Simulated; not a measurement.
**Run report: H$_{2}$O, geometry relaxation**

- system: H$_{2}$O
- method: RKS PBE0-D4/def2-TZVP

Figures and captions count atoms from 1; the log counts them from 0 in places.

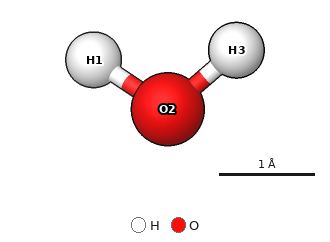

**Figure 1.** The structure as given in the input (ball-and-stick view, seen at a tilt; atoms are numbered from 1 in the order of the input). Bond lengths as drawn: H–O 0.96 to 1.00 Å.

### Input file
```yaml
crystal:
  periodic: [false, false, false]
  atoms:
    - {symbol: H, position_ang: [0.739335, -0.695855, 2.183589]}
    - {symbol: O, position_ang: [1.098155, -1.556192, 1.817348]}
    - {symbol: H, position_ang: [1.989055, -1.660021, 2.159690]}
basis:
  gaussian: {orbitals: def2-TZVP}
hamiltonian: {xc: pbe0, dispersion: d4}
relax: {f_tol: 0.005, max_steps: 200}
```

Machine: 4 CPU threads, shared host.

Launch command:
```bash
dft run in.yaml --threads 4 --pin off --events-out ev --progress --plain --max-ram 66560MiB --backend cpu
```

### Log
```
Functional definition: PBE0
  name "PBE0"
  cite "Adamo & Barone, J. Chem. Phys. 110, 6158 (1999) doi:10.1063/1.478522"
  cite "Perdew, Burke & Ernzerhof, Phys. Rev. Lett. 77, 3865 (1996) doi:10.1103/PhysRevLett.77.3865"
  parent pbe
  parameter a = 0.25
  parameter kappa = 0.804
  parameter beta = 0.06672455060314922
  exchange = (1 - a)*pbe_x(kappa = kappa, mu = beta*pi^2/3) + a*exact_x
  correlation = pbe_c(beta = beta)
239 factors; their error is unknown
mean field evaluation 1: about -2074.3911 eV, gradient 5.0e1 eV
mean field evaluation 2: about -2069.2372 eV, gradient 7.3e1 eV
mean field evaluation 4: about -2078.2819 eV, gradient 1.8e-1 eV
mean field evaluation 8: about -2078.2851 eV, gradient 1.5e-3 eV
mean field -2078.28508712 eV, -76.3755682393 hartree, gradient 5.8e-5 eV, S^2 0.000000; 0 other end points of the search recorded, 0 dependent functions left out
the calculation of the forces begins
reference -2078.28510154 eV, -76.3755687693 hartree; 5, 5 occupied and 38, 38 virtual orbitals, 239 factors
relax step   1: F+E_penalty+E_count = -2078.28939372 eV  Δ(F+E_penalty+E_count) = +0.000e0 eV  max|allowed force component| = 1.683e0 eV/Å  Δτ_max = 0.0000 Å  (22 SCF iters, accepted)
these checks for a lower state are left out or cut short: starts, cluster_reference, orbital_swaps, neighbouring_geometries, increment
239 factors; their error is unknown
mean field evaluation 16: about -2078.3303 eV, gradient 2.5e-1 eV
mean field -2078.33039647 eV, -76.3772333275 hartree, gradient 1.2e-5 eV, S^2 0.000000; 0 other end points of the search recorded, 0 dependent functions left out
the calculation of the forces begins
reference -2078.33041056 eV, -76.3772338451 hartree; 5, 5 occupied and 38, 38 virtual orbitals, 239 factors
relax step   2: F+E_penalty+E_count = -2078.33466199 eV  Δ(F+E_penalty+E_count) = -4.527e-2 eV  max|allowed force component| = 4.178e-1 eV/Å  Δτ_max = 0.0267 Å  (27 SCF iters, accepted)
these checks for a lower state are left out or cut short: starts, cluster_reference, orbital_swaps, neighbouring_geometries, increment
239 factors; their error is unknown
mean field -2078.33303959 eV, -76.3773304603 hartree, gradient 1.2e-5 eV, S^2 0.000000; 0 other end points of the search recorded, 0 dependent functions left out
the calculation of the forces begins
reference -2078.33305358 eV, -76.3773309744 hartree; 5, 5 occupied and 38, 38 virtual orbitals, 239 factors
relax step   3: F+E_penalty+E_count = -2078.33729273 eV  Δ(F+E_penalty+E_count) = -2.631e-3 eV  max|allowed force component| = 5.421e-2 eV/Å  Δτ_max = 0.0085 Å  (27 SCF iters, accepted)
these checks for a lower state are left out or cut short: starts, cluster_reference, orbital_swaps, neighbouring_geometries, increment
239 factors; their error is unknown
mean field evaluation 32: about -2078.3330 eV, gradient 2.6e-1 eV
mean field -2078.33305559 eV, -76.3773310483 hartree, gradient 1.2e-5 eV, S^2 0.000000; 0 other end points of the search recorded, 0 dependent functions left out
the calculation of the forces begins
reference -2078.33306961 eV, -76.3773315635 hartree; 5, 5 occupied and 38, 38 virtual orbitals, 239 factors
relax step   4: F+E_penalty+E_count = -2078.33731294 eV  Δ(F+E_penalty+E_count) = -2.021e-5 eV  max|allowed force component| = 1.985e-2 eV/Å  Δτ_max = 0.0018 Å  (27 SCF iters, accepted)
these checks for a lower state are left out or cut short: starts, cluster_reference, orbital_swaps, neighbouring_geometries, increment
239 factors; their error is unknown
mean field -2078.33307662 eV, -76.3773318210 hartree, gradient 1.2e-5 eV, S^2 0.000000; 0 other end points of the search recorded, 0 dependent functions left out
the calculation of the forces begins
reference -2078.33309063 eV, -76.3773323359 hartree; 5, 5 occupied and 38, 38 virtual orbitals, 239 factors
relax step   5: F+E_penalty+E_count = -2078.33733241 eV  Δ(F+E_penalty+E_count) = -1.947e-5 eV  max|allowed force component| = 3.443e-4 eV/Å  Δτ_max = 0.0009 Å  (27 SCF iters, accepted)
239 factors; their error is unknown
mean field evaluation 64: about -2078.3331 eV, gradient 2.9e-4 eV
```

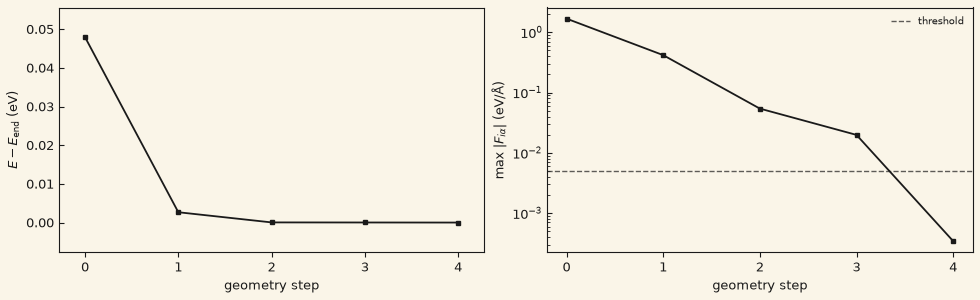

**Figure 2.** Progress of the relaxation, step by step (the first geometry is step 0 here and step 1 in the log).

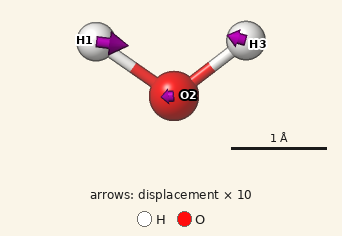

**Figure 3.** The starting structure with the displacements as pink arrows, magnified 10 times (ball-and-stick view, seen on its broad side). The two geometries are laid on each other by the best rigid fit. Over 4 geometry steps the energy falls by 0.048 eV. Largest force component: 1.7 eV/Å at the start, 0.00034 eV/Å at the end. The largest move after the best rigid fit is that of H1, 0.035 Å. Largest moves by element: H 0.035 Å, O 0.015 Å. Among the contacts that change: H1–O2 1.002 → 0.960 Å. Among the angles that change: H1–O2–H3 107.2° → 105.1°. (Atoms are counted from 1 in the order of the input.)

```
mean field -2078.33307662 eV, -76.3773318210 hartree, gradient 1.2e-5 eV, S^2 0.000000; 1 other end points of the search recorded, 0 dependent functions left out
the calculation of the forces begins
reference -2078.33309063 eV, -76.3773323359 hartree; 5, 5 occupied and 38, 38 virtual orbitals, 239 factors
Total energy: -2078.33734642 eV, -76.3774887334 hartree
Atom 0 at     0.764671    -0.720196     2.180152 Å, force    -0.000029     0.000295     0.000169 eV/Å
Atom 1 at     1.086142    -1.548112     1.816846 Å, force    -0.000259    -0.000344    -0.000330 eV/Å
Atom 2 at     1.975733    -1.643761     2.163629 Å, force     0.000287     0.000049     0.000161 eV/Å
Dipole moment:     0.209484     0.270010     0.261832 e Å
```

### Trajectory as extended XYZ (Å, eV, eV/Å), 5 frames, from step=1 to step=5
```
3
Properties=species:S:1:pos:R:3:forces:R:3 step=1 energy=-2078.28939
H     0.7393   -0.6959    2.1836    0.9031  -1.6833  -0.6249
O     1.0982   -1.5562    1.8173   -0.8336   1.4810   0.5320
H     1.9891   -1.6600    2.1597   -0.0696   0.2023   0.0929
3
Properties=species:S:1:pos:R:3:forces:R:3 step=2 energy=-2078.33466
H     0.7582   -0.7145    2.1807    0.2254  -0.4178  -0.1545
O     1.0893   -1.5494    1.8175   -0.2211   0.3612   0.1216
H     1.9790   -1.6481    2.1624   -0.0043   0.0566   0.0329
3
Properties=species:S:1:pos:R:3:forces:R:3 step=3 energy=-2078.33729
H     0.7643   -0.7205    2.1798   -0.0090   0.0460   0.0243
O     1.0863   -1.5474    1.8174    0.0077  -0.0542  -0.0299
H     1.9759   -1.6442    2.1634    0.0013   0.0082   0.0056
3
Properties=species:S:1:pos:R:3:forces:R:3 step=4 energy=-2078.33731
H     0.7655   -0.7204    2.1804   -0.0084  -0.0088  -0.0092
O     1.0858   -1.5487    1.8163    0.0071   0.0198   0.0155
H     1.9753   -1.6430    2.1639    0.0012  -0.0111  -0.0063
3
Properties=species:S:1:pos:R:3:forces:R:3 step=5 energy=-2078.33733
H     0.7647   -0.7202    2.1802    0.0000   0.0003   0.0002
O     1.0861   -1.5481    1.8168   -0.0003  -0.0003  -0.0003
H     1.9757   -1.6438    2.1636    0.0003   0.0000   0.0002
```

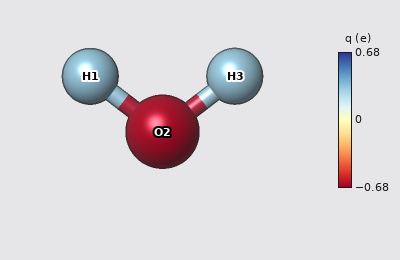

**Figure 4.** Mulliken charges, as the colour of each atom (ball-and-stick view, seen on its broad side; atoms are numbered from 1 in the order of the input; Mulliken charges depend strongly on the basis). By element: H +0.32 and O −0.65 e.

### Key numbers

| quantity | value |
| --- | --- |
| outcome | converged |
| total energy | −2078.3373 eV |
| mean-field energy | −2078.3331 eV |
| dispersion energy | −0.0043 eV |
| SCF solution under orbital rotations | stable |
| largest force (length of the vector) at the end | 0.001 eV/Å |
| dipole moment | 2.07 D |
| wall time | 0.65 s (CPU time 1.8 s) |
| peak memory | 0.77 GiB |

Hardware: 4 threads of AMD EPYC 7R13. The machine was shared with other jobs. The program was a development build.
